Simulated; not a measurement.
# Run report: CuMo₁₂Te₂₄, geometry relaxation (part 1 of 3)

- system: CuMo₁₂Te₂₄ (defect cell, 37 atoms in the cell)
- method: DFT PBE, scalar-relativistic, plane waves, PAW, spin-polarised

The structure derives from an entry of the Crystallography Open Database.

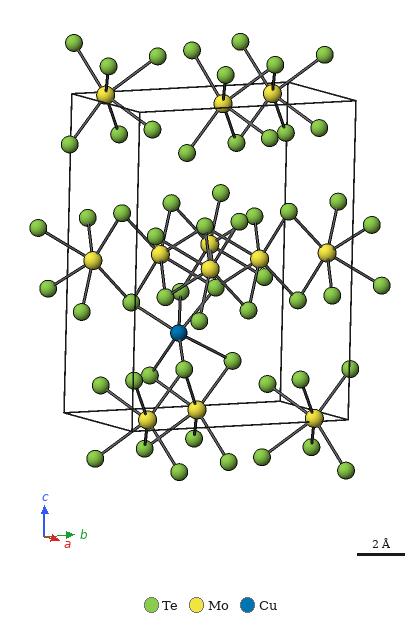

The structure as given in the input (ball-and-stick view of the cell of the calculation, seen slightly off an axis; bonded neighbours outside the cell are drawn too). An atom can appear more than once, as a periodic image.

Input file:
```yaml
crystal:
  lattice:
    - [-6.33, 3.469, 0.0]
    - [-6.33, -6.938, 0.0]
    - [-0.946795, 0.0, 13.827624]
  atoms:
    - { symbol: Te, position: [0.545466, 0.897733, 0.3516] }
    - { symbol: Te, position: [0.8788, 0.5644, 0.3516] }
    - { symbol: Te, position: [0.2067668691, 0.2336794686, 0.3492044249], spin: 0.5 }
    - { symbol: Te, position: [0.787866, 0.768933, 0.6484] }
    - { symbol: Te, position: [0.1212, 0.4356, 0.6484] }
    - { symbol: Te, position: [0.454534, 0.102267, 0.6484] }
    - { symbol: Te, position: [0.6908, 0.7204, 0.1045] }
    - { symbol: Te, position: [0.0198755929, 0.3871177523, 0.104044712] }
    - { symbol: Te, position: [0.357466, 0.053733, 0.1045] }
    - { symbol: Te, position: [0.642534, 0.946267, 0.8955] }
    - { symbol: Te, position: [0.975866, 0.612933, 0.8955] }
    - { symbol: Te, position: [0.3092, 0.2796, 0.8955] }
    - { symbol: Te, position: [0.1823964646, 0.7170301245, 0.1473636923] }
    - { symbol: Te, position: [0.5183833503, 0.3874645534, 0.1518847013], spin: 0.5 }
    - { symbol: Te, position: [0.852, 0.051, 0.1486] }
    - { symbol: Te, position: [0.148, 0.949, 0.8514] }
    - { symbol: Te, position: [0.481334, 0.615667, 0.8514] }
    - { symbol: Te, position: [0.814666, 0.282333, 0.8514] }
    - { symbol: Te, position: [0.0458, 0.8979, 0.3955] }
    - { symbol: Te, position: [0.3839362005, 0.5668134725, 0.3939733017], spin: 0.5 }
    - { symbol: Te, position: [0.712466, 0.231233, 0.3955] }
    - { symbol: Te, position: [0.287534, 0.768767, 0.6045] }
    - { symbol: Te, position: [0.620866, 0.435433, 0.6045] }
    - { symbol: Te, position: [0.9542, 0.1021, 0.6045] }
    - { symbol: Mo, position: [0.7046, 0.9773, 0.5066] }
    - { symbol: Mo, position: [0.037934, 0.643967, 0.5066] }
    - { symbol: Mo, position: [0.371266, 0.310633, 0.5066] }
    - { symbol: Mo, position: [0.628734, 0.689367, 0.4934] }
    - { symbol: Mo, position: [0.962066, 0.356033, 0.4934] }
    - { symbol: Mo, position: [0.2954, 0.0227, 0.4934] }
    - { symbol: Mo, position: [0.961134, 0.855567, 0.0074] }
    - { symbol: Mo, position: [0.294466, 0.522233, 0.0074] }
    - { symbol: Mo, position: [0.6278, 0.1889, 0.0074] }
    - { symbol: Mo, position: [0.3722, 0.8111, 0.9926] }
    - { symbol: Mo, position: [0.705534, 0.477767, 0.9926] }
    - { symbol: Mo, position: [0.038866, 0.144433, 0.9926] }
    - { symbol: Cu, position: [0.3329224414, 0.416973413, 0.2541132286], spin: 0.5 }
magnetization:
  spin_polarized: true
basis:
  ecutwfc: 420
  fft_grid_basis: typed
kpoints:
  mp_grid: { grid: [2, 1, 1] }
hamiltonian:
  xc: pbe
  pseudopotentials: { kind: paw }
scf:
  occupations: { method: gaussian, width: 0.05 }
output:
  forces: true
  stress: false
  eigenvalues: false
  bader: false
  write_density: false
  volumetric_format: npy
  populations: true
relax:
  adjacent_minimum: "off"
  max_steps: 30
  f_tol: 0.05
```

Hardware: 8 threads of AMD EPYC (Zen 5), 32 GiB of memory available, shared host.

Command:
```bash
dft run input.yaml --threads 8 --pin off --max-ram 16384MiB --backend cpu --events-out ev --progress --plain --runs-dir out
```

What the program printed:
```
settings of this run that can trade accuracy for cost: output.eigenvalues: false. Do not mix this run's numbers with those of runs without the same settings; the input reference describes each key
Engine: dft, x86_64-unknown-linux-gnu
Pseudopotentials: kind: paw
Pseudopotential: Te, paw, valence charge 16, recommended cutoff 420 eV (normal), Te.paw
Pseudopotential: Mo, paw, valence charge 14, recommended cutoff 420 eV (normal), Mo.paw
Pseudopotential: Cu, paw, valence charge 19, recommended cutoff 420 eV (normal), Cu.paw
Functional definition: PBE
  parameter kappa = 0.804
  parameter beta = 0.06672455060314922
  exchange = pbe_x(kappa = kappa, mu = beta*pi^2/3)
  correlation = pbe_c(beta = beta)
Crystal: 37 atoms, lattice volume = 910.913 Å³
Basis set: ecut = 420 eV, 17775 PW (Γ), exchange–correlation on 100×128×192 points (8 copies of the dense FFT grid, shifted against one another)
Bands: 344, of which v1, the nominal top of the filled ones, is band 286 counted from 1 (285 counted from 0)
Symmetry: 1 space group operations
Space group: P1 (ITA 1), of the structure as read, at distance tolerance 9.7e-5 Å
Magnetic group: BNS 1.1 (UNI 1), of the structure as read, at distance tolerance 9.7e-5 Å
k-points: 2
Non-local potential: Te, projectors of the file, l = 0: 2, l = 1: 2, l = 2: 2, l = 3: 2
Non-local potential: Mo, projectors of the file, l = 0: 3, l = 1: 2, l = 2: 2, l = 3: 1
Non-local potential: Cu, projectors of the file, l = 0: 3, l = 1: 2, l = 2: 3, l = 3: 1
PAW form: soft (Blöchl's): semilocal exchange-correlation on the pseudo side does not see the compensation charge
PAW one-centre angular grid: Te, 590 points (default); XC on 64 Gauss nodes
PAW one-centre angular grid: Mo, 590 points (default); XC on 64 Gauss nodes
PAW one-centre angular grid: Cu, 590 points (default); XC on 64 Gauss nodes
Initial density: superposition of atomic densities (chi_scale 0.1, normalization cell)
Starting moments: Σ|m| = 2 μB on 4 of 37 sites
Initial wavefunctions: pseudopotential atomic-orbital guess
Functional: x = pbe(κ = 0.804, μ = 0.2195149727645171), c = pbe(β = 0.06672455060314922)
SCF iter   1: F=—  HF=-233628.222629 eV  |F-HF|=—  |Δ(HF+E_count)|=         —  Δρ=2.94e-2 (↑2.94e-2 ↓2.88e-2)  dr2=3.48e1  dr2_m=6.75e-2  M=0.298 μB ∫|m|=0.601 μB  β_m=0.30  ethr=3.10e-3  ⟨swp⟩=6.0  Hψ=4955  notcnv=0  defer=15
Mixer restart at iter 1: flushing history
preconditioner: auto → Kerker (q_TF=auto, 2.524 Å⁻¹)  [metal: Δε(μ)=0.027 eV  Ē_g=7.494 eV  σ=0.050 eV  W_gap=0.29  n_scr=244 (ndim 8)  ℏωp=18.5 eV  f_vac=0.014  D(μ)=13.56/eV (n_scr^D=68)]
spin=Collinear: Kerker preconditioning applied to the charge; magnetization (m = ρ↑ − ρ↓) channel mixes plain (no charge-response kernel on spin).
SCF iter   2: F=—  HF=-233624.093128 eV  |F-HF|=—  |Δ(HF+E_count)|=    4.13e0  Δρ=1.62e-2 (↑1.62e-2 ↓1.62e-2)  dr2=1.29e1  dr2_m=3.67e-2  M=0.311 μB ∫|m|=0.522 μB  β_m=0.39  ethr=3.10e-3  ⟨swp⟩=2.0  Hψ=2752  notcnv=0  defer=208
SCF iter   3: F=—  HF=-233622.419527 eV  |F-HF|=—  |Δ(HF+E_count)|=    1.67e0  Δρ=1.20e-2 (↑1.20e-2 ↓1.19e-2)  dr2=1.02e1  dr2_m=1.38e-2  M=0.346 μB ∫|m|=0.473 μB  β_m=0.44  ethr=2.26e-3  ⟨swp⟩=2.0  Hψ=2544  notcnv=0  defer=208
SCF iter   4: F=—  HF=-233621.241322 eV  |F-HF|=—  |Δ(HF+E_count)|=    1.18e0  Δρ=5.29e-3 (↑5.29e-3 ↓5.20e-3)  dr2=3.64e0  dr2_m=3.29e-3  M=0.258 μB ∫|m|=0.338 μB  β_m=0.71  ethr=1.78e-3  ⟨swp⟩=2.0  Hψ=1960  notcnv=0  defer=208
SCF iter   5: F=—  HF=-233620.673428 eV  |F-HF|=—  |Δ(HF+E_count)|=   5.68e-1  Δρ=2.31e-3 (↑2.31e-3 ↓2.24e-3)  dr2=3.68e-1  dr2_m=1.23e-4  M=0.107 μB ∫|m|=0.132 μB  β_m=0.85  ethr=6.37e-4  ⟨swp⟩=2.0  Hψ=1760  notcnv=0  defer=208
SCF iter   6: F=—  HF=-233620.650539 eV  |F-HF|=—  |Δ(HF+E_count)|=   2.29e-2  Δρ=1.89e-3 (↑1.88e-3 ↓1.89e-3)  dr2=3.54e-1  dr2_m=2.09e-5  M=0.062 μB ∫|m|=0.075 μB  β_m=0.72  ethr=6.45e-5  ⟨swp⟩=2.0  Hψ=1891  notcnv=0  defer=208
SCF iter   7: F=—  HF=-233620.624608 eV  |F-HF|=—  |Δ(HF+E_count)|=         —  Δρ=6.82e-4 (↑6.69e-4 ↓6.82e-4)  dr2=5.60e-2  dr2_m=1.49e-5  M=0.043 μB ∫|m|=0.053 μB  β_m=0.72  ethr=6.20e-5  ⟨swp⟩=2.0  Hψ=1744  notcnv=0  defer=208
SCF iter   8: F=—  HF=-233620.624735 eV  |F-HF|=—  |Δ(HF+E_count)|=   1.27e-4  Δρ=5.34e-4 (↑5.34e-4 ↓5.17e-4)  dr2=1.72e-2  dr2_m=7.07e-6  M=0.027 μB ∫|m|=0.032 μB  β_m=0.84  ethr=9.81e-6  ⟨swp⟩=2.0  Hψ=1725  notcnv=0  defer=208
SCF iter   9: F=—  HF=-233620.626084 eV  |F-HF|=—  |Δ(HF+E_count)|=   1.35e-3  Δρ=4.74e-4 (↑4.74e-4 ↓4.67e-4)  dr2=1.90e-2  dr2_m=2.13e-6  M=0.019 μB ∫|m|=0.024 μB  β_m=0.76  ethr=3.00e-6  ⟨swp⟩=2.0  Hψ=1848  notcnv=0  defer=208
SCF iter  10: F=—  HF=-233620.625473 eV  |F-HF|=—  |Δ(HF+E_count)|=   6.10e-4  Δρ=1.35e-4 (↑1.27e-4 ↓1.35e-4)  dr2=1.84e-3  dr2_m=5.57e-7  M=0.009 μB ∫|m|=0.012 μB  β_m=0.72  ethr=3.00e-6  ⟨swp⟩=2.0  Hψ=1662  notcnv=0  defer=208
SCF iter  11: F=—  HF=-233620.625507 eV  |F-HF|=—  |Δ(HF+E_count)|=   3.33e-5  Δρ=8.46e-5 (↑8.46e-5 ↓8.13e-5)  dr2=4.74e-4  dr2_m=2.70e-7  M=0.006 μB ∫|m|=0.008 μB  β_m=0.73  ethr=3.22e-7  ⟨swp⟩=2.0  Hψ=1723  notcnv=0  defer=208
SCF iter  12: F=—  HF=-233620.625566 eV  |F-HF|=—  |Δ(HF+E_count)|=   5.94e-5  Δρ=6.63e-5 (↑6.63e-5 ↓6.63e-5)  dr2=2.66e-4  dr2_m=1.24e-7  M=0.004 μB ∫|m|=0.005 μB  β_m=0.67  ethr=8.29e-8  ⟨swp⟩=2.0  Hψ=1732  notcnv=0  defer=208
SCF iter  13: F=—  HF=-233620.625568 eV  |F-HF|=—  |Δ(HF+E_count)|=   2.18e-6  Δρ=4.61e-5 (↑4.61e-5 ↓4.59e-5)  dr2=1.33e-4  dr2_m=8.99e-8  M=0.004 μB ∫|m|=0.005 μB  β_m=0.56  ethr=4.67e-8  ⟨swp⟩=2.0  Hψ=2516  notcnv=0  defer=208
SCF iter  14: F=-233620.625549 eV  HF=-233620.625565 eV  |F-HF|=1.54e-5  |Δ(HF+E_count)|=   3.80e-6  Δρ=1.99e-5 (↑1.97e-5 ↓1.99e-5)  dr2=2.77e-5  dr2_m=3.94e-8  M=0.003 μB ∫|m|=0.003 μB  ethr=1.09e-8  ⟨swp⟩=2.0  Hψ=3908  notcnv=0
WARN: the starting moments were not kept: the SCF closed with an absolute magnetisation of 3.3e-3 μB, where they sum to 2 μB in size (4 sites). That is at most 0.1 of that sum. Measured as dr2_m measures the in/out step, that magnetisation stands 2.0e-7 eV from none, at or under the dr2_threshold of 6.3e-5 eV: it is no larger than a step whose dr2_m would equal this threshold. The system may hold no moment; this SCF shows only that its start led to no more than that. To try another start: raise the starting moments (crystal.atoms[].spin, magnetization.per_species, magnetization.initial_magnetization, or on a non-collinear deck that types none of these the spinor_matrix: blocks that start its atoms; where the total moment is fixed, keep their sum and leave initial_magnetization as it is; typed ones take the place of any that the run laid by itself, positive ones on a crystal's lanthanoids without a Hubbard term where scf.initial_density.shell_occupations: [] is typed) or, if the notice of its spin-set hold's release reads "site moments contracting" or "site moments show no strong build", lengthen the hold (scf.mixing.spin_hold: { on: { confirm: 4 } }). Each may lead to a state that holds a moment. A second SCF, from the converged charge density, with the starting moments and any scf.initial_density.shell_occupations laid on it anew, would have followed, and was not run: the deck does not ask for one (magnetization.retry_lost_moments is false, the default). To let it run, set magnetization.retry_lost_moments: true and run the deck again, where that key's refused combinations let it; where memory then withholds it, that run's warning says so.
SCF 1 converged in 14 iterations: F = -233620.625549 eV  dr2 = 2.77e-5
  greatest PAW one-centre occupation: 1.000 electrons in one spin orbital (limit 2), on the Cu atom at site 36 (counted from 0), in its partial waves of l = 0
relax step   1: F+E_penalty+E_count = -233620.62554918 eV  Δ(F+E_penalty+E_count) = +0.000e0 eV  max|allowed force component| = 1.289e1 eV/Å  Δτ_max = 0.0000 Å  (14 SCF iters, dr2 threshold 6.25e-5 eV, accepted)
Initial density: handed on by an earlier stage of this run
Starting moments: Σ|m| = 2 μB on 4 of 37 sites; this step starts from the density that it was given
Initial wavefunctions: those handed on with the density
iter 1 solved again at ethr=3.17e-5 eV; its pass at ethr=3.10e-3 eV (dr2=1.81e-1 eV) is discarded
SCF iter   1: F=—  HF=-233623.373686 eV  |F-HF|=—  |Δ(HF+E_count)|=         —  Δρ=4.35e-3 (↑4.35e-3 ↓3.78e-3)  dr2=1.80e-1  dr2_m=1.05e-1  M=0.005 μB ∫|m|=0.039 μB  β_m=0.65  ethr=3.17e-5  ⟨swp⟩=1.5  Hψ=5245  notcnv=0  defer=206
preconditioner: auto → Kerker (q_TF=auto, 2.152 Å⁻¹)  [metal: Δε(μ)=0.043 eV  Ē_g=7.267 eV  σ=0.050 eV  W_gap=0.45  n_scr=160 (ndim 8)  ℏωp=18.5 eV  f_vac=0.028  D(μ)=23.07/eV (n_scr^D=160)]
spin=Collinear: Kerker preconditioning applied to the charge; magnetization (m = ρ↑ − ρ↓) channel mixes plain (no charge-response kernel on spin).
SCF iter   2: F=—  HF=-233623.439500 eV  |F-HF|=—  |Δ(HF+E_count)|=   6.58e-2  Δρ=2.38e-3 (↑2.38e-3 ↓1.91e-3)  dr2=1.35e-1  dr2_m=1.38e-2  M=0.004 μB ∫|m|=0.020 μB  β_m=0.50  ethr=3.15e-5  ⟨swp⟩=2.0  Hψ=2544  notcnv=0  defer=208
SCF iter   3: F=—  HF=-233623.439273 eV  |F-HF|=—  |Δ(HF+E_count)|=   2.27e-4  Δρ=1.48e-3 (↑1.41e-3 ↓1.48e-3)  dr2=6.76e-2  dr2_m=5.84e-3  M=0.003 μB ∫|m|=0.014 μB  β_m=0.45  ethr=2.37e-5  ⟨swp⟩=2.0  Hψ=2540  notcnv=0  defer=208
SCF iter   4: F=—  HF=-233623.436042 eV  |F-HF|=—  |Δ(HF+E_count)|=   3.23e-3  Δρ=4.70e-4 (↑4.70e-4 ↓4.43e-4)  dr2=6.47e-3  dr2_m=3.75e-5  M=0.003 μB ∫|m|=0.006 μB  β_m=0.43  ethr=1.18e-5  ⟨swp⟩=2.0  Hψ=2700  notcnv=0  defer=208
SCF iter   5: F=—  HF=-233623.435485 eV  |F-HF|=—  |Δ(HF+E_count)|=   5.57e-4  Δρ=1.41e-4 (↑1.41e-4 ↓1.30e-4)  dr2=1.04e-3  dr2_m=1.48e-5  M=0.002 μB ∫|m|=0.004 μB  β_m=0.61  ethr=1.13e-6  ⟨swp⟩=2.0  Hψ=2497  notcnv=0  defer=208
SCF iter   6: F=—  HF=-233623.435358 eV  |F-HF|=—  |Δ(HF+E_count)|=   1.27e-4  Δρ=9.27e-5 (↑9.16e-5 ↓9.27e-5)  dr2=6.04e-4  dr2_m=7.05e-7  M=0.001 μB ∫|m|=0.002 μB  β_m=0.51  ethr=1.82e-7  ⟨swp⟩=2.0  Hψ=2514  notcnv=0  defer=208
SCF iter   7: F=-233623.435277 eV  HF=-233623.435316 eV  |F-HF|=3.90e-5  |Δ(HF+E_count)|=   4.20e-5  Δρ=4.00e-5 (↑4.00e-5 ↓3.89e-5)  dr2=6.98e-5  dr2_m=1.21e-7  M=0.001 μB ∫|m|=0.002 μB  ethr=1.75e-8  ⟨swp⟩=3.0  Hψ=4260  notcnv=0
the starting moments were not kept: the SCF closed with an absolute magnetisation of 1.5e-3 μB, where they sum to 2 μB in size (4 sites). That is at most 0.1 of that sum. Measured as dr2_m measures the in/out step, that magnetisation stands 3.4e-8 eV from none, at or under the dr2_threshold of 1.0e-4 eV: it is no larger than a step whose dr2_m would equal this threshold.
SCF 2 converged in 7 iterations: F = -233623.435277 eV  dr2 = 6.98e-5
relax step   2: F+E_penalty+E_count = -233623.43527664 eV  Δ(F+E_penalty+E_count) = -2.810e0 eV  max|allowed force component| = 1.728e0 eV/Å  Δτ_max = 0.1947 Å  (7 SCF iters, dr2 threshold 1.00e-4 eV, accepted)
[... from here on the SCF iterations and repeated set-up lines of each step are left out, up to the last step ...]
SCF 3 converged in 8 iterations: F = -233623.787599 eV  dr2 = 8.34e-5
relax step   3: F+E_penalty+E_count = -233623.78759943 eV  Δ(F+E_penalty+E_count) = -3.523e-1 eV  max|allowed force component| = 1.216e0 eV/Å  Δτ_max = 0.2000 Å  (8 SCF iters, dr2 threshold 1.00e-4 eV, accepted)
SCF 4 converged in 9 iterations: F = -233624.145349 eV  dr2 = 4.81e-5
relax step   4: F+E_penalty+E_count = -233624.14534895 eV  Δ(F+E_penalty+E_count) = -3.577e-1 eV  max|allowed force component| = 7.594e-1 eV/Å  Δτ_max = 0.1804 Å  (9 SCF iters, dr2 threshold 9.24e-5 eV, accepted)
SCF 5 converged in 8 iterations: F = -233624.348574 eV  dr2 = 3.55e-5
relax step   5: F+E_penalty+E_count = -233624.34857394 eV  Δ(F+E_penalty+E_count) = -2.032e-1 eV  max|allowed force component| = 6.242e-1 eV/Å  Δτ_max = 0.2000 Å  (8 SCF iters, dr2 threshold 1.00e-4 eV, accepted)
SCF 6 converged in 7 iterations: F = -233624.510345 eV  dr2 = 4.81e-5
relax step   6: F+E_penalty+E_count = -233624.51034543 eV  Δ(F+E_penalty+E_count) = -1.618e-1 eV  max|allowed force component| = 3.463e-1 eV/Å  Δτ_max = 0.1962 Å  (7 SCF iters, dr2 threshold 1.00e-4 eV, accepted)
SCF 7 converged in 8 iterations: F = -233624.632776 eV  dr2 = 2.97e-5
relax step   7: F+E_penalty+E_count = -233624.63277644 eV  Δ(F+E_penalty+E_count) = -1.224e-1 eV  max|allowed force component| = 2.803e-1 eV/Å  Δτ_max = 0.2000 Å  (8 SCF iters, dr2 threshold 3.69e-5 eV, accepted)
SCF 8 converged in 8 iterations: F = -233624.699923 eV  dr2 = 2.10e-5
relax step   8: F+E_penalty+E_count = -233624.69992267 eV  Δ(F+E_penalty+E_count) = -6.715e-2 eV  max|allowed force component| = 1.331e-1 eV/Å  Δτ_max = 0.1942 Å  (8 SCF iters, dr2 threshold 2.42e-5 eV, accepted)
SCF 9 converged in 10 iterations: F = -233624.594685 eV  dr2 = 2.27e-6
relax step   9: F+E_penalty+E_count = -233624.59468462 eV  Δ(F+E_penalty+E_count) = +1.052e-1 eV  max|allowed force component| = 5.131e-1 eV/Å  Δτ_max = 0.1387 Å  (10 SCF iters, dr2 threshold 4.00e-6 eV, rejected (line search))
SCF 10 converged in 14 iterations: F = -233624.711401 eV  dr2 = 1.70e-8
```

Cost: the run behind this (37 atoms in its input) needed 88 s of wall time on 8 threads of AMD EPYC 9R45 (Zen 5). The machine was shared, so the time is rough. The program was a development build.
